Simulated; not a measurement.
**AlGeH₅ (singlet): one geometry, many settings at distance Al2–H7 = 2.981 Å**

Aim: run AlGeH₅ (singlet) at one geometry under a spread of methods and options, and see what each costs and gives.

Program: an electronic-structure code, Gaussian basis. Level of theory: the settings change from run to run. These are calculated values, not measurements.

26 further runs of the same task are left out: 1 for a mislabelled method, 18 that didn't finish, 7 set aside as unsound or not needed.

### 1 What is computed

The geometry derives from a PBE0/def2-TZVP stationary point (not a proven minimum). One bond is set to the value named and the two fragments are kept rigid. No spin-orbit coupling is included. The filled d shell of Ge may be among the frozen orbitals whatever the setting's name suggests; the logs give the count.

7 atoms, charge 0, spin multiplicity 1.

Atoms are counted from 1 here; the program's logs count them from 0.

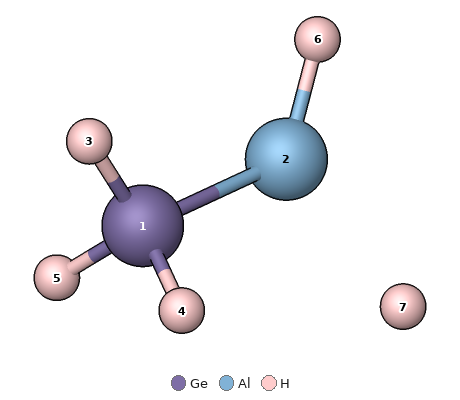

The geometry (germanium purple, aluminium light blue, hydrogen pink); atoms are numbered from 1 in the order of the file.

### 2 BCCD on RHF/def2-SVP

in.yaml

```yaml
crystal:
  periodic: [false, false, false]
  atoms:
    - {symbol: Ge, position_ang: [0.000000, 0.012580, 0.691976]}
    - {symbol: Al, position_ang: [0.000000, 0.012706, -1.786737]}
    - {symbol: H, position_ang: [0.000000, 1.420706, 1.316910]}
    - {symbol: H, position_ang: [1.232737, -0.727070, 1.253047]}
    - {symbol: H, position_ang: [-1.232737, -0.727070, 1.253047]}
    - {symbol: H, position_ang: [0.000000, 1.369856, -2.610766]}
    - {symbol: H, position_ang: [0.000000, -2.583168, -3.252275]}
basis:
  gaussian: {orbitals: def2-SVP}
magnetization: {spin_polarized: false}
correlation: {method: bccd, electrons: outside_noble_gas}
scf: {lower_state_search: light}
```

The run is started by

```console
$ dft run in.yaml --threads 1 --pin off --events-out ev --progress --plain --max-ram 2393MiB
```

What it wrote:

```text
Functional definition: HF
  name "HF"
  cite "Fock, Z. Phys. 61, 126 (1930) doi:10.1007/BF01340294"
  parent pbe
  exchange = exact_x
  correlation = 0
731 factors; integrals over basis functions are off by at most 1.3e-3 eV
mean field evaluation 1: about -63120.6734 eV, gradient 1.5e1 eV
mean field evaluation 2: about -63120.6847 eV, gradient 1.5e1 eV
mean field evaluation 4: about -63122.2273 eV, gradient 2.0e0 eV
mean field evaluation 8: about -63122.2450 eV, gradient 7.9e-5 eV
mean field evaluation 16: about -63122.2281 eV, gradient 9.7e-2 eV
mean field -63122.24495063 eV, -2319.6997161414 hartree, gradient 1.1e-6 eV, S^2 0.000000; 0 other end points of the search recorded, 0 dependent functions left out; unrestricted orbitals would lower it
19 core orbitals not correlated: weight in the atoms' cores, before any rotation towards them, 0.999 or more for the frozen orbitals, at most 0.000 for the correlated occupied ones
reference -63122.24495063 eV, -2319.6997161414 hartree; 6, 6 occupied and 50, 50 virtual orbitals, 731 factors
second order -4.81963222 eV of doubles, -0.00000000 eV of singles
cycle   1  -5.79825802 eV  change   -9.8e-1 eV  update   1.2e-1
cycle   2  -6.31617236 eV  change   -5.2e-1 eV  update   6.0e-2
cycle   3  -6.41171521 eV  change   -9.6e-2 eV  update   2.9e-2
cycle   4  -6.38144209 eV  change    3.0e-2 eV  update   9.7e-3
cycle   5  -6.38757199 eV  change   -6.1e-3 eV  update   4.0e-3
cycle   6  -6.38794953 eV  change   -3.8e-4 eV  update   1.2e-3
cycle   7  -6.38742067 eV  change    5.3e-4 eV  update   3.4e-4
cycle   8  -6.38765389 eV  change   -2.3e-4 eV  update   1.2e-4
cycle   9  -6.38774986 eV  change   -9.6e-5 eV  update   5.0e-5
cycle  10  -6.38769446 eV  change    5.5e-5 eV  update   2.1e-5
cycle  11  -6.38769657 eV  change   -2.1e-6 eV  update   8.5e-6
Total energy: -63128.63264720 eV, -2319.9344596606 hartree
```

Run time: 1.7 s. Hardware: 1 thread of Arm Neoverse V2, shared host.

From the report: correlation -6.3877 eV; largest double amplitude 0.33.

### 3 HF/6-31G

Changes to in.yaml since step 2:

```diff
@@ -11,5 +11,5 @@
 basis:
-  gaussian: {orbitals: def2-SVP}
-magnetization: {spin_polarized: false}
-correlation: {method: bccd, electrons: outside_noble_gas}
-scf: {lower_state_search: light}
+  gaussian: {orbitals: 6-31G}
+magnetization: {spin_polarized: true, initial_magnetization: 0}
+hamiltonian: {xc: hf}
+output: {orbitals: {seedname: orbitals}}
```

Same command.

What it wrote:

```text
Functional definition: HF
  name "HF"
  cite "Fock, Z. Phys. 61, 126 (1930) doi:10.1007/BF01340294"
  parent pbe
  exchange = exact_x
  correlation = 0
548 factors; integrals over basis functions are off by at most 4.3e-4 eV
mean field evaluation 1: about -63119.6350 eV, gradient 9.3e0 eV
mean field evaluation 2: about -63119.6366 eV, gradient 9.3e0 eV
mean field evaluation 4: about -63120.9635 eV, gradient 1.2e0 eV
mean field evaluation 8: about -63120.9759 eV, gradient 6.7e-5 eV
mean field evaluation 16: about -63121.9214 eV, gradient 4.7e-2 eV
mean field evaluation 32: about -63118.1812 eV, gradient 3.5e0 eV
mean field -63121.92144886 eV, -2319.6878276707 hartree, gradient 2.1e-5 eV, S^2 0.806644; 2 other end points of the search recorded, 0 dependent functions left out
reference -63121.92144886 eV, -2319.6878276707 hartree; 25, 25 occupied and 27, 27 virtual orbitals, 548 factors
Total energy: -63121.92144886 eV, -2319.6878276707 hartree
```

It took 1.2 s on 1 thread of Arm Neoverse V2, shared host.

From the report: ⟨S²⟩ of the determinant 0.807 (pure singlet: 0.00). The determinant is far from a pure spin state, so its energy mixes those of several spin states (harmless only where they are near-degenerate, as at dissociation).

### 4 CISD/cc-pVDZ

Changes to in.yaml since step 3:

```diff
@@ -11,5 +11,4 @@
 basis:
-  gaussian: {orbitals: 6-31G}
-magnetization: {spin_polarized: true, initial_magnetization: 0}
-hamiltonian: {xc: hf}
-output: {orbitals: {seedname: orbitals}}
+  gaussian: {orbitals: cc-pVDZ}
+correlation: {active_space: {ras: {orbitals: [11, 0, 45], electrons: 22, max_holes: 2, max_particles: 2}, fixed_orbitals: true}}
+output: {forces: true}
```

Launched as before.

What it wrote, cut to the lines that bear on the results:

```text
Functional definition: HF
  name "HF"
  cite "Fock, Z. Phys. 61, 126 (1930) doi:10.1007/BF01340294"
  parent pbe
[...]
721 factors; integrals over basis functions are off by at most 1.0e-3 eV
[...]
mean field -63130.66909613 eV, -2320.0092977783 hartree, gradient 1.8e-6 eV, S^2 0.000000; 0 other end points of the search recorded, 0 dependent functions left out
reference -63130.66909613 eV, -2320.0092977783 hartree; 25, 25 occupied and 45, 45 virtual orbitals, 721 factors
state -63136.75063054 eV, -2320.2327900456 hartree
[...]
Total energy: -63136.75063054 eV, -2320.2327900456 hartree
Atom 0 at     0.000000     0.012580     0.691976 Å, force    -0.000000    -0.274867     0.536095 eV/Å
Atom 1 at     0.000000     0.012706    -1.786737 Å, force     0.000000    -1.437125    -1.047641 eV/Å
Atom 2 at     0.000000     1.420706     1.316910 Å, force     0.000000     0.010223    -0.144434 eV/Å
Atom 3 at     1.232737    -0.727070     1.253047 Å, force    -0.039105     0.043492    -0.098802 eV/Å
Atom 4 at    -1.232737    -0.727070     1.253047 Å, force     0.039105     0.043492    -0.098802 eV/Å
Atom 5 at     0.000000     1.369856    -2.610766 Å, force    -0.000000    -0.172794    -0.149127 eV/Å
Atom 6 at     0.000000    -2.583168    -3.252275 Å, force     0.000000     1.787579     1.002713 eV/Å
Dipole moment:     0.000000     0.429224     0.229999 e Å
```

Wall time 12 s (1 thread of Arm Neoverse V2, shared host); peak memory 0.42 GiB.

From the report: 180,976 determinants.

### 5 MP2 on UHF/STO-3G

Changes to in.yaml since step 4:

```diff
@@ -11,4 +11,5 @@
 basis:
-  gaussian: {orbitals: cc-pVDZ}
-correlation: {active_space: {ras: {orbitals: [11, 0, 45], electrons: 22, max_holes: 2, max_particles: 2}, fixed_orbitals: true}}
-output: {forces: true}
+  gaussian: {orbitals: STO-3G}
+magnetization: {spin_polarized: true, initial_magnetization: 0}
+correlation: {method: mp2, electrons: outside_noble_gas}
+scf: {lower_state_search: full}
```

Same command.

What it wrote, cut to the lines that bear on the results:

```text
Functional definition: HF
  name "HF"
  cite "Fock, Z. Phys. 61, 126 (1930) doi:10.1007/BF01340294"
  parent pbe
[...]
335 factors; integrals over basis functions are off by at most 8.0e-5 eV
[...]
mean field -62409.59761709 eV, -2293.5104096834 hartree, gradient 1.9e-6 eV, S^2 0.949513; 8 other end points of the search recorded, 0 dependent functions left out
19 core orbitals not correlated, not the lowest: weight in the atoms' cores, before any rotation towards them, 0.956 or more for the frozen orbitals, at most 0.036 for the correlated occupied ones
reference -62409.59761709 eV, -2293.5104096834 hartree; 6, 6 occupied and 7, 7 virtual orbitals, 335 factors
second order -1.48996707 eV of doubles, -0.00000000 eV of singles
Total energy: -62411.08758416 eV, -2293.5651649632 hartree
```

It took 0.87 s on 1 thread of Arm Neoverse V2, shared host.

From the report: ⟨S²⟩ of the determinant 0.950 (pure singlet: 0.00). The determinant is far from a pure spin state, so its energy mixes those of several spin states (harmless only where they are near-degenerate, as at dissociation).

### 6 HF/cc-pVDZ

Changes to in.yaml since step 5:

```diff
@@ -11,5 +11,6 @@
 basis:
-  gaussian: {orbitals: STO-3G}
-magnetization: {spin_polarized: true, initial_magnetization: 0}
-correlation: {method: mp2, electrons: outside_noble_gas}
-scf: {lower_state_search: full}
+  gaussian: {orbitals: cc-pVDZ}
+magnetization: {spin_polarized: false}
+hamiltonian: {xc: hf}
+scf: {lower_state_search: off}
+output: {orbitals: {seedname: orbitals}}
```

Launched as before.

What it wrote:

```text
Functional definition: HF
  name "HF"
  cite "Fock, Z. Phys. 61, 126 (1930) doi:10.1007/BF01340294"
  parent pbe
  exchange = exact_x
  correlation = 0
these checks for a lower state are left out or cut short: stability, starts, cluster_reference, orbital_swaps, neighbouring_geometries, increment
721 factors; integrals over basis functions are off by at most 1.0e-3 eV
mean field evaluation 1: about -63129.1249 eV, gradient 1.4e1 eV
mean field evaluation 2: about -63129.1381 eV, gradient 1.4e1 eV
mean field evaluation 4: about -63130.6536 eV, gradient 1.4e0 eV
mean field evaluation 8: about -63130.6691 eV, gradient 4.8e-4 eV
mean field -63130.66909613 eV, -2320.0092977783 hartree, gradient 1.8e-6 eV, S^2 0.000000; 0 other end points of the search recorded, 0 dependent functions left out
reference -63130.66909613 eV, -2320.0092977783 hartree; 25, 25 occupied and 45, 45 virtual orbitals, 721 factors
Total energy: -63130.66909613 eV, -2320.0092977783 hartree
Checks for a lower state left out: stability, starts, cluster_reference, orbital_swaps, neighbouring_geometries, increment
```

It took 0.69 s on 1 thread of Arm Neoverse V2, shared host.

### 7 BCCD(T) on UHF/STO-3G

Changes to in.yaml since step 6:

```diff
@@ -11,6 +11,7 @@
 basis:
-  gaussian: {orbitals: cc-pVDZ}
-magnetization: {spin_polarized: false}
-hamiltonian: {xc: hf}
+  gaussian: {orbitals: STO-3G}
+magnetization: {spin_polarized: true, initial_magnetization: 0}
+correlation: {method: bccd_t, electrons: valence}
+accuracy: high
 scf: {lower_state_search: off}
-output: {orbitals: {seedname: orbitals}}
+output: {forces: true}
```

Launched as before.

What it wrote, cut to the lines that bear on the results:

```text
Functional definition: HF
  name "HF"
  cite "Fock, Z. Phys. 61, 126 (1930) doi:10.1007/BF01340294"
  parent pbe
[...]
499 factors; integrals over basis functions are off by at most 5.8e-9 eV
[...]
mean field -62409.59779262 eV, -2293.5104161341 hartree, gradient 2.7e-8 eV, S^2 0.949513; 1 other end points of the search recorded, 0 dependent functions left out
14 core orbitals not correlated: weight in the atoms' cores, before any rotation towards them, 0.999 or more for the frozen orbitals, at most 0.000 for the correlated occupied ones
reference -62409.59779262 eV, -2293.5104161341 hartree; 11, 11 occupied and 7, 7 virtual orbitals, 499 factors
second order -1.55798325 eV of doubles, -0.00000000 eV of singles
cycle   1  -2.05197629 eV  change   -4.9e-1 eV  update   6.4e-2
[...]
cycle  44  -2.46003610 eV  change  -4.4e-11 eV  update  3.1e-10
perturbative correction -0.07559394 eV, -0.0027780261 hartree
[...]
Total energy: -62412.13342266 eV, -2293.6035988194 hartree
Atom 0 at     0.000000     0.012580     0.691976 Å, force     0.000000     0.076435     0.435529 eV/Å
Atom 1 at     0.000000     0.012706    -1.786737 Å, force     0.000000    -0.477335    -0.585337 eV/Å
Atom 2 at     0.000000     1.420706     1.316910 Å, force    -0.000000    -1.450689    -0.486553 eV/Å
Atom 3 at     1.232737    -0.727070     1.253047 Å, force    -1.277149     0.781246    -0.485326 eV/Å
Atom 4 at    -1.232737    -0.727070     1.253047 Å, force     1.277149     0.781246    -0.485326 eV/Å
Atom 5 at     0.000000     1.369856    -2.610766 Å, force     0.000000    -0.971376     0.892609 eV/Å
Atom 6 at     0.000000    -2.583168    -3.252275 Å, force    -0.000000     1.260471     0.714403 eV/Å
Dipole moment:     0.000000    -0.106978    -0.337225 e Å
Checks for a lower state left out: starts, cluster_reference, orbital_swaps, neighbouring_geometries, increment
```

Run time: 3.3 s. Hardware: 1 thread of Arm Neoverse V2, shared host.

From the report: ⟨S²⟩ of the determinant 0.950 (pure singlet: 0.00); correlation -2.5356 eV; largest double amplitude 0.45. The determinant is far from a pure spin state, so its energy mixes those of several spin states (harmless only where they are near-degenerate, as at dissociation).

### 8 CCSD(T) on RHF/cc-pVDZ

Changes to in.yaml since step 7:

```diff
@@ -11,7 +11,5 @@
 basis:
-  gaussian: {orbitals: STO-3G}
-magnetization: {spin_polarized: true, initial_magnetization: 0}
-correlation: {method: bccd_t, electrons: valence}
-accuracy: high
-scf: {lower_state_search: off}
-output: {forces: true}
+  gaussian: {orbitals: cc-pVDZ}
+magnetization: {spin_polarized: false}
+correlation: {method: ccsd_t, electrons: valence}
+scf: {omitted_lower_state_checks: [cluster_reference]}
```

Launched as before.

What it wrote, cut to the lines that bear on the results:

```text
Functional definition: HF
  name "HF"
  cite "Fock, Z. Phys. 61, 126 (1930) doi:10.1007/BF01340294"
  parent pbe
[...]
721 factors; integrals over basis functions are off by at most 1.0e-3 eV
[...]
mean field -63130.66909613 eV, -2320.0092977783 hartree, gradient 1.8e-6 eV, S^2 0.000000; 0 other end points of the search recorded, 0 dependent functions left out; unrestricted orbitals would lower it
14 core orbitals not correlated: weight in the atoms' cores, before any rotation towards them, 1.000 or more for the frozen orbitals, at most 0.000 for the correlated occupied ones
reference -63130.66909613 eV, -2320.0092977783 hartree; 11, 11 occupied and 45, 45 virtual orbitals, 721 factors
second order -5.42081004 eV of doubles, -0.00000000 eV of singles
cycle   1  -6.35118567 eV  change   -9.3e-1 eV  update   1.2e-1
[...]
cycle  11  -7.01201916 eV  change   -9.3e-7 eV  update   5.8e-6
perturbative correction -0.24642598 eV, -0.0090559876 hartree
Total energy: -63137.92754126 eV, -2320.2760407170 hartree
Checks for a lower state left out: cluster_reference
```

Wall time 1.8 s (1 thread of Arm Neoverse V2, shared host).

From the report: correlation -7.2584 eV; T1 0.027; largest double amplitude 0.33.

### 9 BCCD(T) on UHF/STO-3G

Changes to in.yaml since step 8:

```diff
@@ -11,5 +11,5 @@
 basis:
-  gaussian: {orbitals: cc-pVDZ}
-magnetization: {spin_polarized: false}
-correlation: {method: ccsd_t, electrons: valence}
-scf: {omitted_lower_state_checks: [cluster_reference]}
+  gaussian: {orbitals: STO-3G, point_charges: [{charge: 1.00, position_ang: [4.335, 0.264, 0.758]}]}
+magnetization: {spin_polarized: true, initial_magnetization: 0}
+correlation: {method: bccd_t, electrons: outside_noble_gas, diis_vectors: 4}
+output: {forces: true}
```

The command is unchanged.

What it wrote, cut to the lines that bear on the results:

```text
Functional definition: HF
  name "HF"
  cite "Fock, Z. Phys. 61, 126 (1930) doi:10.1007/BF01340294"
  parent pbe
[...]
335 factors; integrals over basis functions are off by at most 8.0e-5 eV
[...]
mean field -62409.65380914 eV, -2293.5124747031 hartree, gradient 1.9e-6 eV, S^2 0.954761; 8 other end points of the search recorded, 0 dependent functions left out
determinant -62409.65380914 eV, -2293.5124747031 hartree, with singles and doubles -62411.93376034 eV, -2293.5962613642 hartree
determinant -62406.43210665 eV, -2293.3940793203 hartree, with singles and doubles -62408.90927705 eV, -2293.4851136536 hartree
19 core orbitals not correlated, not the lowest: weight in the atoms' cores, before any rotation towards them, 0.948 or more for the frozen orbitals, at most 0.040 for the correlated occupied ones
[...]
second order -1.48618027 eV of doubles, -0.00000000 eV of singles
cycle   1  -2.28244954 eV  change   -2.5e-3 eV  update   7.3e-3
[...]
cycle  32  -2.37244021 eV  change    2.0e-6 eV  update   1.5e-6
perturbative correction -0.06175744 eV, -0.0022695442 hartree
[...]
Total energy: -62412.08800679 eV, -2293.6019298167 hartree
Atom 0 at     0.000000     0.012580     0.691976 Å, force    -0.215838     0.113066     0.395879 eV/Å
Atom 1 at     0.000000     0.012706    -1.786737 Å, force    -0.215851    -0.408362    -0.841653 eV/Å
Atom 2 at     0.000000     1.420706     1.316910 Å, force     0.137442    -1.378123    -0.402171 eV/Å
Atom 3 at     1.232737    -0.727070     1.253047 Å, force    -1.018067     0.807190    -0.417240 eV/Å
Atom 4 at    -1.232737    -0.727070     1.253047 Å, force     1.293907     0.725824    -0.459281 eV/Å
Atom 5 at     0.000000     1.369856    -2.610766 Å, force     0.060205    -0.953138     0.976617 eV/Å
Atom 6 at     0.000000    -2.583168    -3.252275 Å, force     0.015340     1.112752     0.641562 eV/Å
Dipole moment:    -0.124360    -0.118291    -0.427766 e Å
```

It took 2 s on 1 thread of Arm Neoverse V2, shared host.

From the report: ⟨S²⟩ of the determinant 0.955 (pure singlet: 0.00); correlation -2.4342 eV; largest double amplitude 0.42. The determinant is far from a pure spin state, so its energy mixes those of several spin states (harmless only where they are near-degenerate, as at dissociation).

### 10 CCSDT(Q)/B on UHF/STO-3G

Changes to in.yaml since step 9:

```diff
@@ -11,5 +11,5 @@
 basis:
-  gaussian: {orbitals: STO-3G, point_charges: [{charge: 1.00, position_ang: [4.335, 0.264, 0.758]}]}
+  gaussian: {orbitals: STO-3G}
 magnetization: {spin_polarized: true, initial_magnetization: 0}
-correlation: {method: bccd_t, electrons: outside_noble_gas, diis_vectors: 4}
-output: {forces: true}
+correlation: {method: ccsdt_q_b, electrons: valence}
+accuracy: high
```

Launched as before.

What it wrote, cut to the lines that bear on the results:

```text
Functional definition: HF
  name "HF"
  cite "Fock, Z. Phys. 61, 126 (1930) doi:10.1007/BF01340294"
  parent pbe
[...]
499 factors; integrals over basis functions are off by at most 5.8e-9 eV
[...]
mean field -62409.59779262 eV, -2293.5104161341 hartree, gradient 2.7e-8 eV, S^2 0.949513; 8 other end points of the search recorded, 0 dependent functions left out
determinant -62409.59779262 eV, -2293.5104161341 hartree, with singles and doubles -62411.95217984 eV, -2293.5969382684 hartree
determinant -62406.28278780 eV, -2293.3885919538 hartree, with singles and doubles -62408.83782331 eV, -2293.4824877770 hartree
determinant -62406.71525029 eV, -2293.4044846572 hartree, with singles and doubles -62412.10727559 eV, -2293.6026379323 hartree
14 core orbitals not correlated: weight in the atoms' cores, before any rotation towards them, 0.999 or more for the frozen orbitals, at most 0.000 for the correlated occupied ones
reference -62409.59779262 eV, -2293.5104161341 hartree; 11, 11 occupied and 7, 7 virtual orbitals, 499 factors
second order -1.55798325 eV of doubles, -0.00000000 eV of singles
cycle   1  -2.04775695 eV  change   -4.9e-1 eV  update   6.5e-2
[...]
cycle  60  -2.59881048 eV  change   6.7e-10 eV  update  8.1e-10
perturbative correction -0.00532051 eV, -0.0001955252 hartree
WARN: these amplitudes may be one of several solutions (largest doubles amplitude 0.77, level shift 0.00 eV)
Total energy: -62412.20192361 eV, -2293.6061161829 hartree
```

Wall time 17 s (1 thread of Arm Neoverse V2, shared host); peak memory 0.49 GiB.

From the report: ⟨S²⟩ of the determinant 0.950 (pure singlet: 0.00); correlation -2.6041 eV; T1 0.045; largest double amplitude 0.77. The determinant is far from a pure spin state, so its energy mixes those of several spin states (harmless only where they are near-degenerate, as at dissociation). The report flags that the cluster equations may have other roots.

### 11 The runs in one table

 † marks a result that the program doubts.

| level | correlated | functions | energy (eV) | time |
| --- | --- | --- | --- | --- |
| BCCD on RHF/def2-SVP | outside noble gas | 75 | -63128.6326 | 1.7 s |
| HF/6-31G |  | 52 | -63121.9214 | 1.2 s |
| CISD/cc-pVDZ | valence | 70 | -63136.7506 | 12 s |
| MP2 on UHF/STO-3G | outside noble gas | 32 | -62411.0876 | 0.87 s |
| HF/cc-pVDZ |  | 70 | -63130.6691 | 0.69 s |
| BCCD(T) on UHF/STO-3G | valence | 32 | -62412.1334 | 3.3 s |
| CCSD(T) on RHF/cc-pVDZ | valence | 70 | -63137.9275 | 1.8 s |
| BCCD(T) on UHF/STO-3G (beside a point charge) | outside noble gas | 32 | -62412.0880 | 2 s |
| CCSDT(Q)/B on UHF/STO-3G † | valence | 32 | -62412.2019 | 17 s |

### 12 Outcome

```
quantity                             value
    runs                                 9
quickest                HF/cc-pVDZ, 0.69 s
 slowest  CCSDT(Q)/B on UHF/STO-3G †, 17 s
```

Total energies in different bases, with other cores or another treatment of relativity can't be set against each other. CCSDT(Q)/B on UHF/STO-3G † took 25 times as long as HF/cc-pVDZ; the jobs differ in more than the method.
